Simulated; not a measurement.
# Charge state −1 of Li_Si in SiC (F-43m)

How does the lattice of SiC (F-43m) respond to Li_Si at charge −1, and which states lie at the filling edge? The model is a cell of 54 host atoms with 1 Si taken out and 1 Li put in.

Main program and level: unnamed code; plane-wave PAW DFT, r2SCAN; relaxation and single points of a defect supercell at fixed charge in a uniform background.

**1. Starting point**

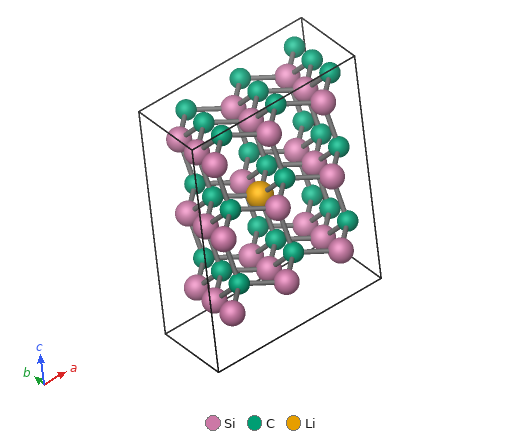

Start, viewed slightly off an axis; silicon pink, carbon teal, lithium orange.

The cell holds 54 atoms: 26 Si, 27 C and 1 Li. Its edges and angles: a = 9.242 Å, b = 9.242 Å, c = 9.242 Å, α = 60.0°, β = 60.0°, γ = 60.0°. It derives from SiC (space group F-43m). Nearest the centre at fractional (0.333, 0.667, 0.667): Li35 at 0.00 Å, C30 at 1.89 Å, C34 at 1.89 Å, C36 at 1.89 Å, C18 at 1.89 Å, Si25 at 3.08 Å, Si23 at 3.08 Å, Si13 at 3.08 Å. The cell carries charge −1.

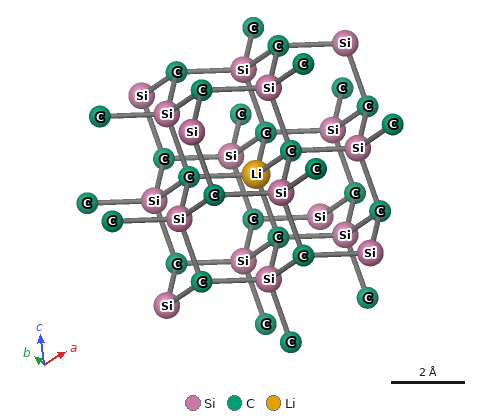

The atoms within 5 Å of the centre.

Screening for the image-charge correction: ε∞ = 7.06, ε0 = 10.43, computed on the host (DFPT, PBEsol, on the r2SCAN cell), and a cell off the functional's own equilibrium shifts the ionic part.

The cell's shortest repeat is 9.2 Å.

Spin is on, and the cell's moment is fixed at 2 μB.

**2. Geometry, r2SCAN**

Each atom starts 0.05 Å or so off its site in a random direction: a symmetric start keeps its symmetry, and would miss off-centre moves and Jahn–Teller distortions. Forces are taken on a 2×2×2 shifted mesh. The cell holds 1 electron more than the neutral one, with a uniform background that keeps it neutral on the whole. The moment is locked at 2 μB to get this spin state; other moments, where tried, are runs of their own.

File qm1_M2.relax/input.yaml:

```yaml
crystal:
  lattice:
    - [0.0, 6.53488873, 6.53488873]
    - [6.53488873, 0.0, 6.53488873]
    - [6.53488873, 6.53488873, 0.0]
  atoms:
    - { symbol: Si, position: [0.0, 0.0, 0.0] }
    - { symbol: C, position: [0.08333333, 0.08333333, 0.08333333] }
    - { symbol: Si, position: [0.0, 0.0, 0.33333333] }
    - { symbol: C, position: [0.08333333, 0.08333333, 0.41666667] }
    - { symbol: Si, position: [0.0, 0.0, 0.66666667] }
    - { symbol: C, position: [0.08333333, 0.08333333, 0.75] }
    - { symbol: Si, position: [0.0, 0.33333333, 0.0] }
    - { symbol: C, position: [0.08333333, 0.41666667, 0.08333333] }
    - { symbol: Si, position: [0.0, 0.33333333, 0.33333333] }
    - { symbol: C, position: [0.08333333, 0.41666667, 0.41666667] }
    - { symbol: Si, position: [0.0, 0.33333333, 0.66666667] }
    - { symbol: C, position: [0.08333333, 0.41666667, 0.75] }
    - { symbol: Si, position: [0.0, 0.66666667, 0.0] }
    - { symbol: C, position: [0.08333333, 0.75, 0.08333333] }
    - { symbol: Si, position: [0.0, 0.66666667, 0.33333333] }
    - { symbol: C, position: [0.08333333, 0.75, 0.41666667] }
    - { symbol: Si, position: [0.0, 0.66666667, 0.66666667] }
    - { symbol: C, position: [0.08333333, 0.75, 0.75] }
    - { symbol: Si, position: [0.33333333, 0.0, 0.0] }
    - { symbol: C, position: [0.41666667, 0.08333333, 0.08333333] }
    - { symbol: Si, position: [0.33333333, 0.0, 0.33333333] }
    - { symbol: C, position: [0.41666667, 0.08333333, 0.41666667] }
    - { symbol: Si, position: [0.33333333, 0.0, 0.66666667] }
    - { symbol: C, position: [0.41666667, 0.08333333, 0.75] }
    - { symbol: Si, position: [0.33333333, 0.33333333, 0.0] }
    - { symbol: C, position: [0.41666667, 0.41666667, 0.08333333] }
    - { symbol: Si, position: [0.33333333, 0.33333333, 0.33333333] }
    - { symbol: C, position: [0.41666667, 0.41666667, 0.41666667] }
    - { symbol: Si, position: [0.33333333, 0.33333333, 0.66666667] }
    - { symbol: C, position: [0.41666667, 0.41666667, 0.75] }
    - { symbol: Si, position: [0.33333333, 0.66666667, 0.0] }
    - { symbol: C, position: [0.41666667, 0.75, 0.08333333] }
    - { symbol: Si, position: [0.33333333, 0.66666667, 0.33333333] }
    - { symbol: C, position: [0.41666667, 0.75, 0.41666667] }
    - { symbol: Li, position: [0.33333333, 0.66666667, 0.66666667] }
    - { symbol: C, position: [0.41666667, 0.75, 0.75] }
    - { symbol: Si, position: [0.66666667, 0.0, 0.0] }
    - { symbol: C, position: [0.75, 0.08333333, 0.08333333] }
    - { symbol: Si, position: [0.66666667, 0.0, 0.33333333] }
    - { symbol: C, position: [0.75, 0.08333333, 0.41666667] }
    - { symbol: Si, position: [0.66666667, 0.0, 0.66666667] }
    - { symbol: C, position: [0.75, 0.08333333, 0.75] }
    - { symbol: Si, position: [0.66666667, 0.33333333, 0.0] }
    - { symbol: C, position: [0.75, 0.41666667, 0.08333333] }
    - { symbol: Si, position: [0.66666667, 0.33333333, 0.33333333] }
    - { symbol: C, position: [0.75, 0.41666667, 0.41666667] }
    - { symbol: Si, position: [0.66666667, 0.33333333, 0.66666667] }
    - { symbol: C, position: [0.75, 0.41666667, 0.75] }
    - { symbol: Si, position: [0.66666667, 0.66666667, 0.0] }
    - { symbol: C, position: [0.75, 0.75, 0.08333333] }
    - { symbol: Si, position: [0.66666667, 0.66666667, 0.33333333] }
    - { symbol: C, position: [0.75, 0.75, 0.41666667] }
    - { symbol: Si, position: [0.66666667, 0.66666667, 0.66666667] }
    - { symbol: C, position: [0.75, 0.75, 0.75] }
  host:
    repeats: [3, 3, 3]
    atoms:
      - { symbol: Si, position: [0.0, 0.0, 0.0] }
      - { symbol: C, position: [0.25, 0.25, 0.25] }
total_charge: -1
basis:
  ecutwfc: 500
  xc_grid: 2
hamiltonian:
  xc: r2scan
  pseudopotentials: { kind: paw, paw: { folder: soft_1 } }
kpoints:
  mp_grid: { grid: [2, 2, 2], shift: [0.5, 0.5, 0.5] }
magnetization:
  spin_polarized: true
  initial_magnetization: 2
  spin_locking: { lock_magnetization: hard }
scf:
  occupations: { method: fixed }
  max_iter: 100
output:
  forces: true
  charged_corrections:
    epsilon: 7.06
    static_epsilon: 10.43
    defect_position: [0.333333, 0.666667, 0.666667]
relax:
  f_tol: 0.02
  max_steps: 80
  random_displacement: { amplitude: 0.05, seed: 8416 }
checkpoint:
  write: "../qm1_M2.relax.run"
  compress: false
  write_wavefunctions: true
  write_every: 100000
```

The run is started by

```bash
> dft run input.yaml --threads 4 --pin off --max-ram 7536MiB --backend cpu --events-out ev --progress --plain --runs-dir out
```

Numbers of over 12 decimals in the logs are rounded to 6 here.

The log of the run:

```text
[... repeated set-up lines and file paths are left out, and long positions are rounded to six places ...]
Warning: This run holds its total moment fixed (magnetization.spin_locking.lock_magnetization: hard) and mixes its density by anderson or broyden (scf.mixing.algorithm, typed or taken by auto). [...]
Engine: dft, x86_64-unknown-linux-gnu
Pseudopotentials: kind: paw
Pseudopotential: Si, paw, valence charge 4, recommended cutoff 500 eV (meta_gga), soft_1/Si.paw
Pseudopotential: C, paw, valence charge 4, recommended cutoff 500 eV (meta_gga), soft_1/C.paw
Pseudopotential: Li, paw, valence charge 3, recommended cutoff 500 eV (meta_gga), soft_1/Li.paw
Functional definition: r2SCAN
  parameter k0 = 0.174
  parameter k1 = 0.065
  parameter a1 = 4.9479
  exchange = r2scan_x(k0 = k0, k1 = k1, a1 = a1)
  correlation = r2scan_c
Crystal: 54 atoms, lattice volume = 558.142 Å³
Basis set: ecut = 500 eV, 14163 PW (Γ), exchange–correlation on 144×144×144 points (8 copies of the dense FFT grid, shifted against one another)
Bands: 163, of which v1, the nominal top of the filled ones, is band 108 counted from 1 (107 counted from 0)
Symmetry: 1 space group operations
k-points: 4 of 8 (time reversal used)
Non-local potential: Si, projectors of the file, l = 0: 2, l = 1: 2, l = 2: 1
Non-local potential: C, projectors of the file, l = 0: 2, l = 1: 2, l = 2: 1
Non-local potential: Li, projectors of the file, l = 0: 3, l = 1: 2, l = 2: 1
PAW form: soft (Blöchl's): semilocal exchange-correlation on the pseudo side does not see the compensation charge
PAW frozen core: Si, regenerated for the run's functional (the file was generated under x = pbe(κ = 0.804, μ = 0.219515), c = pbe(β = 0.066725))
PAW frozen core: C, regenerated for the run's functional (the file was generated under x = pbe(κ = 0.804, μ = 0.219515), c = pbe(β = 0.066725))
PAW one-centre angular grid: Si, 302 points (default); XC on 160 Gauss nodes
PAW one-centre angular grid: C, 302 points (default); XC on 219 of its mesh's 2255 points in the sphere
PAW one-centre angular grid: Li, 302 points (default); XC on 295 of its mesh's 2161 points in the sphere
Initial density: superposition of atomic densities (chi_scale 0.1, normalization cell, long waves kept (reshape's long-wave potential 0.11 eV rms))
Starting moments: Σ|m| = 2 μB on 54 of 54 sites
Initial wavefunctions: pseudopotential atomic-orbital guess
Functional: x = r2scan, c = r2scan; τ floored in thin density (d = 2e-4 eV/Å³)
SCF iter   1: F=—  HF=-23650.107773 eV  |F-HF|=—  |Δ(HF+E_count)|=         —  Δρ=7.22e-2 (↑7.22e-2 ↓6.87e-2)  dr2=1.50e2  dr2_τ=3.64e0  dr2_m=5.93e-2  M=2.000 μB ∫|m|=2.001 μB  β_m=1.20  ethr=3.10e-3  ⟨swp⟩=5.0  Hψ=4528  notcnv=0  defer=408
preconditioner: auto → Resta (q_TF=auto, 2.329 Å⁻¹)  ε∞=3.9  [insulator: Δε(μ)=0.039 eV  Ē_g=13.484 eV  n_scr=112 (ndim 8)  ℏωp=23.0 eV  f_vac=0.000  ε∞_Penn≈3.9]
spin=Collinear: Resta preconditioning applied to the charge; magnetization (m = ρ↑ − ρ↓) channel mixes plain (no charge-response kernel on spin).
SCF iter   2: F=—  HF=-23622.147074 eV  |F-HF|=—  |Δ(HF+E_count)|=    2.80e1  Δρ=4.15e-2 (↑4.14e-2 ↓4.15e-2)  dr2=4.71e1  dr2_τ=2.07e-1  dr2_m=9.03e-2  M=2.000 μB ∫|m|=2.295 μB  β_m=1.20  ethr=3.10e-3  ⟨swp⟩=3.0  Hψ=2267  notcnv=0  defer=420  κ⁻¹=1.0e0(r=1)
SCF iter   3: F=—  HF=-23613.469700 eV  |F-HF|=—  |Δ(HF+E_count)|=    8.68e0  Δρ=1.70e-2 (↑1.70e-2 ↓1.67e-2)  dr2=4.73e0  dr2_τ=3.12e-2  dr2_m=3.67e-2  M=2.000 μB ∫|m|=2.402 μB  β_m=1.20  ethr=3.10e-3  ⟨swp⟩=3.5  Hψ=2017  notcnv=0  defer=420  κ⁻¹=7.4e-2(r=2)
SCF iter   4: F=—  HF=-23613.878258 eV  |F-HF|=—  |Δ(HF+E_count)|=   4.09e-1  Δρ=1.06e-2 (↑1.06e-2 ↓1.05e-2)  dr2=1.41e0  dr2_τ=7.89e-3  dr2_m=2.66e-3  M=2.000 μB ∫|m|=2.273 μB  β_m=1.20  ethr=2.19e-3  ⟨swp⟩=3.0  Hψ=2104  notcnv=0  defer=417  κ⁻¹=7.3e-3(r=3)
SCF iter   5: F=—  HF=-23614.092960 eV  |F-HF|=—  |Δ(HF+E_count)|=   2.15e-1  Δρ=4.36e-3 (↑4.10e-3 ↓4.36e-3)  dr2=2.71e-1  dr2_τ=1.91e-3  dr2_m=2.58e-3  M=2.000 μB ∫|m|=2.239 μB  β_m=1.20  ethr=6.55e-4  ⟨swp⟩=2.5  Hψ=1319  notcnv=0  defer=422  κ⁻¹=1.5e-3(r=4)
SCF iter   6: F=—  HF=-23614.130085 eV  |F-HF|=—  |Δ(HF+E_count)|=   3.71e-2  Δρ=1.29e-3 (↑1.29e-3 ↓1.07e-3)  dr2=2.90e-2  dr2_τ=2.77e-4  dr2_m=6.87e-4  M=2.000 μB ∫|m|=2.234 μB  β_m=1.20  ethr=1.25e-4  ⟨swp⟩=2.5  Hψ=1664  notcnv=0  defer=424  κ⁻¹=5.6e-4(r=5)
SCF iter   7: F=—  HF=-23614.136316 eV  |F-HF|=—  |Δ(HF+E_count)|=   6.23e-3  Δρ=8.07e-4 (↑6.03e-4 ↓8.07e-4)  dr2=7.32e-3  dr2_τ=9.77e-5  dr2_m=6.81e-4  M=2.000 μB ∫|m|=2.235 μB  β_m=1.20  ethr=1.34e-5  ⟨swp⟩=2.8  Hψ=1606  notcnv=0  defer=424  κ⁻¹=9.0e-5(r=6)
SCF iter   8: F=—  HF=-23614.137707 eV  |F-HF|=—  |Δ(HF+E_count)|=   1.39e-3  Δρ=5.62e-4 (↑4.54e-4 ↓5.62e-4)  dr2=4.15e-3  dr2_τ=3.34e-5  dr2_m=1.67e-4  M=2.000 μB ∫|m|=2.233 μB  β_m=1.20  ethr=3.39e-6  ⟨swp⟩=2.1  Hψ=1898  notcnv=0  defer=424  κ⁻¹=1.0e-5(r=7)
SCF iter   9: F=—  HF=-23614.138318 eV  |F-HF|=—  |Δ(HF+E_count)|=   6.11e-4  Δρ=2.66e-4 (↑2.46e-4 ↓2.66e-4)  dr2=7.86e-4  dr2_τ=8.25e-6  dr2_m=3.21e-5  M=2.000 μB ∫|m|=2.232 μB  β_m=1.20  ethr=1.92e-6  ⟨swp⟩=3.0  Hψ=1779  notcnv=0  defer=424  κ⁻¹=1.9e-6(r=8)
SCF iter  10: F=—  HF=-23614.138581 eV  |F-HF|=—  |Δ(HF+E_count)|=   2.62e-4  Δρ=1.46e-4 (↑1.25e-4 ↓1.46e-4)  dr2=2.58e-4  dr2_τ=2.45e-6  dr2_m=1.20e-5  M=2.000 μB ∫|m|=2.232 μB  β_m=1.20  ethr=3.64e-7  ⟨swp⟩=2.0  Hψ=1587  notcnv=0  defer=424  κ⁻¹=2.5e-6(r=8)
SCF iter  11: F=—  HF=-23614.138683 eV  |F-HF|=—  |Δ(HF+E_count)|=   1.03e-4  Δρ=3.14e-5 (↑3.03e-5 ↓3.14e-5)  dr2=1.53e-5  dr2_τ=1.47e-7  dr2_m=9.26e-7  M=2.000 μB ∫|m|=2.232 μB  β_m=1.20  ethr=1.20e-7  ⟨swp⟩=2.1  Hψ=1730  notcnv=0  defer=424  κ⁻¹=9.0e-6(r=8)
SCF iter  12: F=—  HF=-23614.138690 eV  |F-HF|=—  |Δ(HF+E_count)|=   6.95e-6  Δρ=1.71e-5 (↑1.42e-5 ↓1.71e-5)  dr2=5.06e-6  dr2_τ=3.12e-8  dr2_m=1.71e-7  M=2.000 μB ∫|m|=2.232 μB  β_m=1.20  ethr=4.63e-9  ⟨swp⟩=4.0  Hψ=3526  notcnv=0  κ⁻¹=4.1e-6(r=8)
SCF iter  13: F=-23614.138689 eV  HF=-23614.138690 eV  |F-HF|=3.69e-7  |Δ(HF+E_count)|=   6.10e-7  Δρ=8.41e-6 (↑8.32e-6 ↓8.41e-6)  dr2=1.22e-6  dr2_τ=9.96e-9  dr2_m=2.92e-8  M=2.000 μB ∫|m|=2.232 μB  ethr=2.34e-9  ⟨swp⟩=3.9  Hψ=2941  notcnv=0
SCF 1 converged in 13 iterations: F = -23614.138689 eV  dr2 = 1.22e-6
  greatest PAW one-centre occupation: 0.999 electrons in one spin orbital (limit 2), on the Li atom at site 34 (counted from 0), in its partial waves of l = 0
relax step   1: F+E_penalty+E_count = -23614.13868924 eV  Δ(F+E_penalty+E_count) = +0.000e0 eV  max|allowed force component| = 3.072e0 eV/Å  Δτ_max = 0.0000 Å  (13 SCF iters, dr2 threshold 1.00e-5 eV, accepted)
[...]
SCF iter   3: F=—  HF=-23616.902143 eV  |F-HF|=—  |Δ(HF+E_count)|=   1.11e-5  Δρ=4.37e-5 (↑4.37e-5 ↓4.31e-5)  dr2=2.70e-5  dr2_τ=3.62e-7  dr2_m=6.52e-7  M=2.000 μB ∫|m|=2.239 μB  β_m=1.20  ethr=9.45e-8  ⟨swp⟩=2.0  Hψ=1784  notcnv=0  defer=384  κ⁻¹=1.4e-1(r=2)
SCF iter   4: F=—  HF=-23616.901926 eV  |F-HF|=—  |Δ(HF+E_count)|=   2.17e-4  Δρ=3.01e-5 (↑2.84e-5 ↓3.01e-5)  dr2=1.29e-5  dr2_τ=8.76e-8  dr2_m=1.12e-7  M=2.000 μB ∫|m|=2.239 μB  β_m=1.20  ethr=1.25e-8  ⟨swp⟩=2.0  Hψ=1784  notcnv=0  defer=384  κ⁻¹=1.1e-2(r=3)
SCF iter   5: F=—  HF=-23616.901931 eV  |F-HF|=—  |Δ(HF+E_count)|=   5.10e-6  Δρ=1.16e-5 (↑1.13e-5 ↓1.16e-5)  dr2=1.92e-6  dr2_τ=1.88e-8  dr2_m=5.71e-8  M=2.000 μB ∫|m|=2.239 μB  β_m=1.20  ethr=5.98e-9  ⟨swp⟩=2.1  Hψ=1785  notcnv=0  defer=384  κ⁻¹=1.9e-3(r=4)
SCF iter   6: F=—  HF=-23616.901932 eV  |F-HF|=—  |Δ(HF+E_count)|=   1.01e-6  Δρ=4.74e-6 (↑4.26e-6 ↓4.74e-6)  dr2=2.42e-7  dr2_τ=3.53e-9  dr2_m=1.45e-8  M=2.000 μB ∫|m|=2.239 μB  β_m=1.20  ethr=8.87e-10  ⟨swp⟩=2.0  Hψ=1784  notcnv=0  defer=384  κ⁻¹=8.1e-4(r=5)
SCF iter   7: F=—  HF=-23616.901932 eV  |F-HF|=—  |Δ(HF+E_count)|=   1.19e-7  Δρ=2.83e-6 (↑2.60e-6 ↓2.83e-6)  dr2=1.13e-7  dr2_τ=7.07e-10  dr2_m=2.02e-9  M=2.000 μB ∫|m|=2.239 μB  β_m=1.20  ethr=4.63e-11  ⟨swp⟩=4.0  Hψ=3516  notcnv=0  κ⁻¹=9.4e-5(r=6)
SCF iter   8: F=-23616.901932 eV  HF=-23616.901932 eV  |F-HF|=1.13e-8  |Δ(HF+E_count)|=   2.61e-8  Δρ=1.47e-6 (↑1.34e-6 ↓1.47e-6)  dr2=2.41e-8  dr2_τ=2.66e-10  dr2_m=1.06e-9  M=2.000 μB ∫|m|=2.239 μB  ethr=4.63e-11  ⟨swp⟩=4.0  Hψ=3324  notcnv=0
SCF 6 converged in 8 iterations: F = -23616.901932 eV  dr2 = 2.41e-8
relax step   6: F+E_penalty+E_count = -23616.90193212 eV  Δ(F+E_penalty+E_count) = -3.627e-4 eV  max|allowed force component| = 3.244e-3 eV/Å  Δτ_max = 0.0126 Å  (8 SCF iters, accepted)
NSCF: frozen V_eff on 4 k-points
the band table was solved once a step of the walk had ended and its energy, with any forces and stress, was formed, with the checks that follow a solve (7763 applications of the Hamiltonian). They found nothing against the state; [...]
iter 1 solved again at ethr=1.11e-11 eV; its pass at ethr=3.10e-3 eV (dr2=2.41e-8 eV) is discarded
SCF iter   1: F=—  HF=-23616.901932 eV  |F-HF|=—  |Δ(HF+E_count)|=         —  Δρ=1.47e-6 (↑1.34e-6 ↓1.47e-6)  dr2=2.41e-8  dr2_τ=2.66e-10  dr2_m=1.06e-9  M=2.000 μB ∫|m|=2.239 μB  β_m=1.20  ethr=1.11e-11  ⟨swp⟩=1.0  Hψ=3640  notcnv=0
SCF iter   2: F=-23616.901932 eV  HF=-23616.901932 eV  |F-HF|=5.64e-9  |Δ(HF+E_count)|=   8.70e-9  Δρ=1.04e-6 (↑9.59e-7 ↓1.04e-6)  dr2=1.33e-8  dr2_τ=8.96e-11  dr2_m=1.35e-10  M=2.000 μB ∫|m|=2.239 μB  ethr=1.11e-11  ⟨swp⟩=3.0  Hψ=2732  notcnv=0
SCF 7 converged in 2 iterations: F = -23616.901932 eV  dr2 = 1.33e-8
NSCF: frozen V_eff on 4 k-points
the band table was solved once a step of the walk had ended and its energy, with any forces and stress, was formed, with the checks that follow a solve (4873 applications of the Hamiltonian). They found nothing against the state; [...]
SCF converged after 2 iterations
Stability not checked: this state was not tested for a lower state beside it, because the mixer in use, unlike msr1, does not test its closes by its own steps (another_mixer; see scf.mixing.algorithm and scf.lower_state_search)
Magnetization: 2.0000 μB (109.0000 up, 107.0000 down)
Absolute magnetization: 2.2432 μB (∫|ρ↑−ρ↓|, with the PAW one-centre terms)
Spin contamination: 0.0177 ħ² per cell (⟨S²⟩ above its minimum at these occupations)
Per-site moments (μB) at R_I (Å): [(-0.000189282, 0.777484), (0.00144722, 0.779387), (-0.000176744, 0.777435), [... 51 left out ...]
Free energy (F): -23616.901932 eV
Harris-Foulkes:  -23616.901932 eV  (|F-HF|=5.64e-9)
Internal energy: -23616.901932 eV  (E = F + TS)
E sigma→0 (E₀):  -23616.901932 eV
Fermi energy:    9.945011 (↑ 9.443514, ↓ 9.945011) eV
--- Per-component energies (eV) ---
  E_band       = 568.662458
  E_kinetic    = 3601.708370
  E_local      = -2718.120575  (includes V_loc(G=0)·N_el)
  E_nonlocal   = 1154.188539
  E_hartree    = 905.959633
  E_xc         = -2703.794244
  E_vxc        = -3154.658947  (∫ρ·V_xc dr)
  E_paw        = -16245.700317  (= ΣΔE_a)
  E_vpaw       = -273.740554  (= ΣTr[D̂ρ^β])
  E_aug_tail   = 0.000515  (compensation charges beyond the density's cutoff)
  E_vtau       = 147.365888  (kinetic-family band-sum trace: ∫τ·v_τ [+ j·A + Jᵃ·Aᵃ] dr)
  E_ewald      = -7608.487698
  E_core_change = -2.656155  (= ΣΔE_core)
  E_smearing   = -0.000000  (= −TS)
  E_closure    = -0.000000  (closes the sum)
  E_deformation_potential = -17.921059  (in the stress; not in F)
  Σ components = -23616.901932   (vs F -23616.901932, Δ=0.00e0)
--- Forces (eV/Å), atoms counted from 1 ---
  atom   1  Si    -0.00066718    -0.00077629     0.00059799
  atom   2  C     -0.00032014     0.00052408     0.00039855
  [... 2 atoms left out ...]
  atom   5  Si    -0.00110621    -0.00036321     0.00054708
  [... 7 atoms left out ...]
  atom  13  Si    -0.00099338    -0.00116278     0.00105055
  [... 4 atoms left out ...]
  atom  18  C     -0.00060937     0.00048558    -0.00065140
  [... 4 atoms left out ...]
  atom  23  Si     0.00081138    -0.00034703     0.00112326
  [... 6 atoms left out ...]
  atom  30  C     -0.00023847    -0.00026331    -0.00017842
  atom  31  Si     0.00046799     0.00119702     0.00074490
  [... 2 atoms left out ...]
  atom  34  C     -0.00020713    -0.00052124    -0.00051281
  atom  35  Li    -0.00110729    -0.00231878    -0.00076862
  atom  36  C      0.00164448     0.00318521     0.00250438
  [... 16 atoms left out ...]
  atom  53  Si     0.00115277    -0.00067331     0.00052265
  [... 1 atom left out ...]
  max |Σ_I F_I| component: 2.72e-3 eV/Å
--- Charged-cell corrections in eV (Makov–Payne, q = -1.000 e, ε = 10.430) ---
  F (periodic)     = -23616.901932  (uncorrected; the corrections below are reported, never added to it)
  E_corr1          = +0.242156  (monopole, q²α_M/2εL)
  F Makov-Payne    = -23616.659776  (F + E_corr1; no measured alignment; for a localised charge, not one spread in a band: unchecked)
  no potential alignment in this run, which stands beside a crystal: run the host's input off dft write-host-input, and read the two finished runs by dft place-levels (neither reads a slab, a wire or a sheet, whose cell leaves a vacuum)
--- Band table (eV; the first three rows and the last of 8) ---
  k-point 0 ↑: bands = ["-35.4632", "-6.9317", "-5.8509", "-5.1920", [... 155 left out ...] "18.0162", "18.0712", "18.2265", "18.3443"]
  k-point 1 ↑: bands = ["-35.4632", "-6.5780", "-6.2020", "-5.8423", [... 155 left out ...] "17.8014", "17.8797", "18.0080", "18.0981"]
  [... further k-points left out ...]
--- Relaxed structure (6 steps of the walk, 6 accepted, 0 SCFs on fresh bases) ---
  F+E_penalty+E_count = -23616.90193212 eV   max|allowed force component| = 3.244e-3 eV/Å
  atoms:
    - { symbol: Si, position: [0.001401, -0.000918, -0.000328] }
    - { symbol: C, position: [0.084344, 0.082832, 0.083423] }
    [... 2 atoms left out ...]
    - { symbol: Si, position: [0.002274, -0.002286, 0.666982] }
    [... 7 atoms left out ...]
    - { symbol: Si, position: [0.002270, 0.666386, -0.001689] }
    [... 4 atoms left out ...]
    - { symbol: C, position: [0.063222, 0.756498, 0.757085] }
    [... 4 atoms left out ...]
    - { symbol: Si, position: [0.334790, -0.002197, 0.667193] }
    [... 6 atoms left out ...]
    - { symbol: C, position: [0.424668, 0.395067, 0.757075] }
    - { symbol: Si, position: [0.334784, 0.666607, -0.001606] }
    [... 2 atoms left out ...]
    - { symbol: C, position: [0.424666, 0.756482, 0.395668] }
    - { symbol: Li, position: [0.335157, 0.666953, 0.667605] }
    - { symbol: C, position: [0.425213, 0.757035, 0.757623] }
    [... 16 atoms left out ...]
    - { symbol: Si, position: [0.665990, 0.666602, 0.667192] }
    [... 1 atom left out ...]
```

Elapsed: 6.4 min, on 4 threads of Intel Xeon Platinum 8259CL at 2.50GHz (Skylake/Cascade Lake), shared host; peak memory 3.3 GiB.

(Part 1 of 2 ends here.)

[Logs are printed without paths, hosts, clocks, repeated set-up lines and the standing remarks that a program may print on its own settings, such as how far it seeks lower states.]

[Hosts, paths, dates, database ids (printed as entryN), source tags and the programs' standing remarks are cut or masked in the printed files.]

[A defect's name tells the site on which it was built; relaxed atoms can leave that site.]

[For some hosts the program warned that the k-mesh of the response run may be too coarse for force constants and the static dielectric constant; such warnings are not shown here.]
